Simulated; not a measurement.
# Neighbours in Na₃InCl₆, shell by shell

Na₃InCl₆ in the trigonal space group P3̄1c; a = 6.892 Å and c = 12.435 Å. This is the relaxed structure, by r²SCAN.

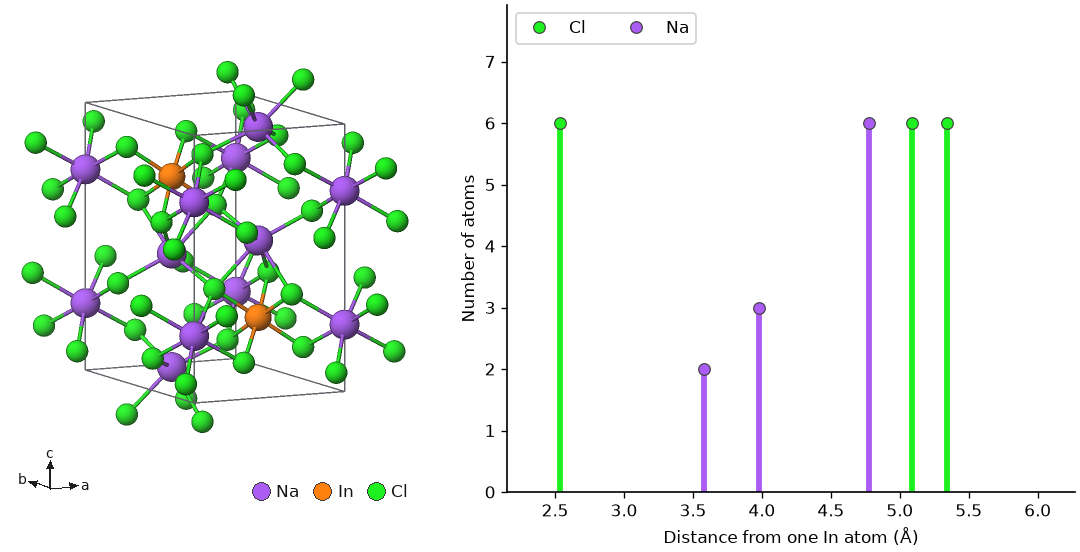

Counting outward from one In, the atoms come in shells: 6 Cl at 2.53 Å, 2 Na at 3.58 Å, 3 Na at 3.98 Å and 6 Na at 4.77 Å. These are the distances at which a pair distribution function of the crystal peaks.

```
distance (Å)  element  atoms
       2.534       Cl      6
       3.581       Na      2
       3.979       Na      3
       4.773       Na      6
       5.086       Cl      6
       5.340       Cl      6
```

The structure is taken as given: this run doesn't tell whether it is the form that the compound takes at room conditions.

The run (cell relaxation, r2SCAN, Na3InCl6, 20 atoms, k-mesh 5×5×3, cutoff 500 eV) took 62 s on 4 threads of Arm Neoverse V1, shared host.
